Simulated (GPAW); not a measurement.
# Local fields in the dielectric function of AgBr (Fm-3m), part 2 of 2

Wanted: the dielectric function of AgBr (Fm-3m), with cost.

GPAW 26.7.0; PBE and many-body steps on it, plane waves.

So far. Step 4 (ALDA response): The static value is 5.89. Step 5 (RPA response, local-field cutoff (10×10×10 mesh, 62 …): The static value is 5.73.

The database entry behind the starting cell differs from later determinations by our own check (about 0.6 % short of the room-temperature cell), so it need not match the best structure at ambient conditions.

## 6. RPA response, fewer bands (10×10×10 mesh, 14 bands, screening to 50 eV, broadening 0.2 eV)

Level of this step: linear response, RPA, on PBE, plane waves, PAW (GPAW).

run.py

```python
import json
import numpy as np
from gpaw.mpi import world
from gpaw.response.df import DielectricFunction

df = DielectricFunction('full.gpw',
    ecut=50,
    nbands=14,
    eta=0.2,
    frequencies={'type': 'nonlinear', 'domega0': 0.05, 'omega2': 10.0},
    intraband=False,
    txt='df.txt')
res = {'optical': {}, 'eels': []}
for d in 'x':
    y0, y = df.get_dielectric_function(direction=d, xc='RPA', filename=None)
    res['optical'][d] = [y0.real, y0.imag, y.real, y.imag]
res['w'] = df.get_frequencies()
for q_c in []:
    res['eels'].append(df.get_eels_spectrum(q_c=q_c, xc='RPA', filename=None))

if world.rank == 0:
    with open('result.json', 'w') as f:
        json.dump(res, f, default=lambda x: x.tolist())
```

Command:

```console
$ mpirun -n 8 gpaw python run.py
```

Numbers of over 12 decimals in the logs are rounded to 6 here.

What it wrote:

```text
Using integrator: PointIntegrator
NonLinearFrequencyDescriptor(from 0.000 to 63.607 eV, 351 points)
Nonperiodic BCs:  [False False False]
Using integrator: PointIntegrator
NonLinearFrequencyDescriptor(from 0.000 to 63.607 eV, 351 points)
Nonperiodic BCs:  [False False False]

Calculating chi0 body with:
    Ground state adapter containing:
    Number of spins: 1
    Number of kpoints: 1000
    Number of irreducible kpoints: 47
    Number of completely occupied states: 12
    Number of partially occupied states: 12
    Occupied states memory: 1.46484375 M / cpu

[...]
Ground state adapter containing:
    Number of spins: 1
    Number of kpoints: 1000
    Number of irreducible kpoints: 47
    Number of completely occupied states: 12
    Number of partially occupied states: 12
    Occupied states memory: 1.46484375 M / cpu

    Linear response parametrization:
    Number of frequency points: 351
    Planewave cutoff: 50.0
    Number of bands: 14
    Number of planewaves: 27
    Broadening (eta): 0.2
Integrating chi0 head and wings.

Symmetries of q_c:
    Direct symmetries (Uq -> q): 48
    Indirect symmetries (TUq -> q): 0
In total 48 allowed symmetries.

  [... matrices ...]
47 groups of equivalent kpoints. 95.3% reduction.

Integral kind: spectral function wings
```

It took 4.5 s on 8 MPI ranks of Arm Neoverse V1, shared host; peak memory 1.9 GiB; 34 s of CPU time.

This step gave:

* ε at zero frequency: 4.845
* the same without local fields: 4.990

## 7. RPA response, scissors (10×10×10 mesh, 62 bands, screening to 50 eV, broadening 0.2 eV)

run.py: that of step 6 with these lines changed.

```diff
@@ -7,3 +7,3 @@
     ecut=50,
-    nbands=14,
+    nbands=62,
     eta=0.2,
@@ -11,2 +11,3 @@
     intraband=False,
+    eshift=1.5,
     txt='df.txt')
```

Command:

```console
$ mpirun -n 8 gpaw python run.py
```

What it wrote:

```text
Using integrator: PointIntegrator
NonLinearFrequencyDescriptor(from 0.000 to 111.651 eV, 398 points)
Nonperiodic BCs:  [False False False]
Using integrator: PointIntegrator
NonLinearFrequencyDescriptor(from 0.000 to 111.651 eV, 398 points)
Nonperiodic BCs:  [False False False]

Calculating chi0 body with:
    Ground state adapter containing:
    Number of spins: 1
    Number of kpoints: 1000
    Number of irreducible kpoints: 47
    Number of completely occupied states: 12
    Number of partially occupied states: 12
    Occupied states memory: 1.46484375 M / cpu

[...]
Ground state adapter containing:
    Number of spins: 1
    Number of kpoints: 1000
    Number of irreducible kpoints: 47
    Number of completely occupied states: 12
    Number of partially occupied states: 12
    Occupied states memory: 1.46484375 M / cpu

    Linear response parametrization:
    Number of frequency points: 398
    Planewave cutoff: 50.0
    Number of bands: 62
    Number of planewaves: 27
    Broadening (eta): 0.2
Integrating chi0 head and wings.

Symmetries of q_c:
    Direct symmetries (Uq -> q): 48
    Indirect symmetries (TUq -> q): 0
In total 48 allowed symmetries.

  [... matrices ...]
47 groups of equivalent kpoints. 95.3% reduction.

Integral kind: spectral function wings
```

Elapsed: 4.8 s, on 8 MPI ranks; peak memory 2 GiB; 38 s of CPU time.

Numbers from this step:

```yaml
eps_at_zero_frequency: 4.783
the_same_without_local_fields: 5.111
```

The static value is 4.78.

The ε₂ has structure finer than the step of the table below, so its rows give means over 2.5 eV, whole bins alone (the curve runs from 0 to 39.8 eV). Peaks (eV: height): xx, no local fields 6.00: 9.93, 9.40: 4.77; xx, local fields 6.00: 9.44.

RPA, broadening 0.2 eV. ε₂ against photon energy; means over each step:

```
photon energy (eV)  xx, no local fields  xx, local fields
               2.5                0.168             0.162
               5.0                 4.88              4.73
               7.5                 4.98              4.55
              10.0                 4.16              3.32
              12.5                 2.86              2.34
              15.0                 1.14              1.17
              17.5                0.933             0.778
              20.0                0.841             0.679
              22.5                0.526             0.650
              25.0                0.383             0.438
              27.5                0.327             0.388
              30.0                0.280             0.390
              32.5                0.239             0.300
              35.0                0.185             0.207
              37.5                0.120             0.139
```

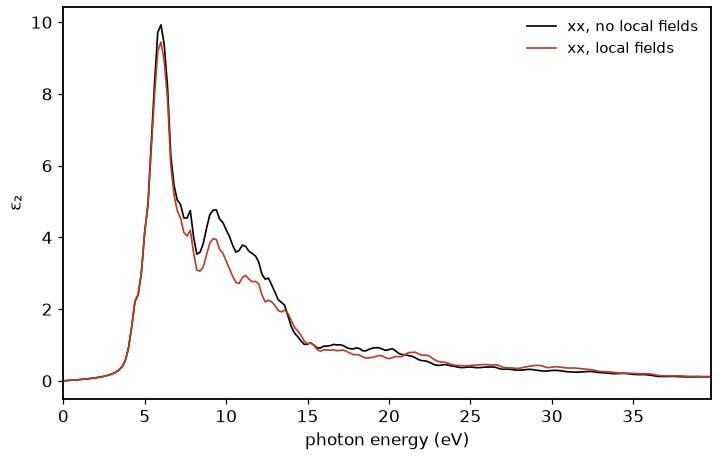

ε₂, plotted against photon energy.

## 8. RPA response, q off the mesh (10×10×10 mesh, 62 bands, screening to 30 eV, broadening 0.2 eV)

run.py: that of step 7 with these lines changed.

```diff
@@ -6,3 +6,3 @@
 df = DielectricFunction('full.gpw',
-    ecut=50,
+    ecut=30,
     nbands=62,
@@ -11,3 +11,2 @@
     intraband=False,
-    eshift=1.5,
     txt='df.txt')
@@ -18,3 +17,3 @@
 res['w'] = df.get_frequencies()
-for q_c in []:
+for q_c in [[0.137, 0, 0]]:
     res['eels'].append(df.get_eels_spectrum(q_c=q_c, xc='RPA', filename=None))
```

Command:

```console
$ mpirun -n 8 gpaw python run.py
```

What it wrote:

```text
Using integrator: PointIntegrator
NonLinearFrequencyDescriptor(from 0.000 to 111.651 eV, 398 points)
Nonperiodic BCs:  [False False False]
Using integrator: PointIntegrator
NonLinearFrequencyDescriptor(from 0.000 to 111.651 eV, 398 points)
Nonperiodic BCs:  [False False False]

Calculating chi0 body with:
    Ground state adapter containing:
    Number of spins: 1
    Number of kpoints: 1000
    Number of irreducible kpoints: 47
    Number of completely occupied states: 12
    Number of partially occupied states: 12
    Occupied states memory: 1.46484375 M / cpu

[...]
Number of frequency points: 398
    Planewave cutoff: 30.0
    Number of bands: 62
    Number of planewaves: 15
    Broadening (eta): 0.2
    comm.size: 8
    kncomm.size: 8
    blockcomm.size: 1

    Memory estimate of potentially large arrays:
        chi0_wGG: 1.366425 M / cpu
Integrating chi0 body.

Symmetries of q_c:
    Direct symmetries (Uq -> q): 6
    Indirect symmetries (TUq -> q): 0
In total 6 allowed symmetries.

  [... matrices ...]
220 groups of equivalent kpoints. 78.0% reduction.

Integral kind: spectral function

--- the script ended with ---
ValueError: Requested k-point is not on the grid. Please check that your q-points of interest are commensurate with the k-point grid.
```

It took 15 s on 8 MPI ranks; peak memory 2 GiB.

The run stopped with an error after 15 s.

The program's words: ValueError: Requested k-point is not on the grid. Please check that your q-points of interest are commensurate with the k-point grid.

The fault put into this input: q off the mesh.

## 9. The runs together

Times are wall times on 8 MPI ranks of Arm Neoverse V1, shared host, good to a factor of about two.

```
                                                                                               run  ε(0)  without local fields   time
                                                                                      RPA response  5.78                  6.20   14 s
                                                                                     ALDA response  5.89                  6.20  6.7 s
RPA response, local-field cutoff (10×10×10 mesh, 62 bands, screening to 100 eV, broadening 0.2 eV)  5.73                  6.20  9.1 s
        RPA response, fewer bands (10×10×10 mesh, 14 bands, screening to 50 eV, broadening 0.2 eV)  4.85                  4.99  4.5 s
           RPA response, scissors (10×10×10 mesh, 62 bands, screening to 50 eV, broadening 0.2 eV)  4.78                  5.11  4.8 s
```

## 10. Summary of results

- RPA response: ε(0) 5.78
- ALDA response: ε(0) 5.89
- RPA response, local-field cutoff (10×10×10 mesh, 62 bands, screening to 100 eV, broadening 0.2 eV): ε(0) 5.73
- RPA response, fewer bands (10×10×10 mesh, 14 bands, screening to 50 eV, broadening 0.2 eV): ε(0) 4.85
- RPA response, scissors (10×10×10 mesh, 62 bands, screening to 50 eV, broadening 0.2 eV): ε(0) 4.78

**Reading.** In the optical limit the electronic ε(0) is 5.78, against 6.20 without local fields. ALDA response: ε(0) = 5.89. RPA response, local-field cutoff (10×10×10 mesh, 62 bands, screening to 100 eV, broadening 0.2 eV): ε(0) = 5.73. RPA response, fewer bands (10×10×10 mesh, 14 bands, screening to 50 eV, broadening 0.2 eV): ε(0) = 4.85. RPA response, scissors (10×10×10 mesh, 62 bands, screening to 50 eV, broadening 0.2 eV): ε(0) = 4.78. ε(0) converges slowly with a Γ-centred mesh, and this one is not shown settled. Unless a shift is named, the levels are those of the density functional, and only a kernel with a long-range part can bind an exciton.

[Paths, hosts, dates, memory and timing lines, banners, echoed tables and standing remarks are left out of the program output.]

[Logs are printed without paths, hosts, clocks, repeated set-up lines and the standing remarks that a program may print on its own settings, such as how far it seeks lower states.]

[Runs of the session that timed out or met a known fault of the program may be left out.]

[Hosts, paths, dates, database ids (printed as entryN), source tags and the programs' standing remarks are cut or masked in the printed files.]
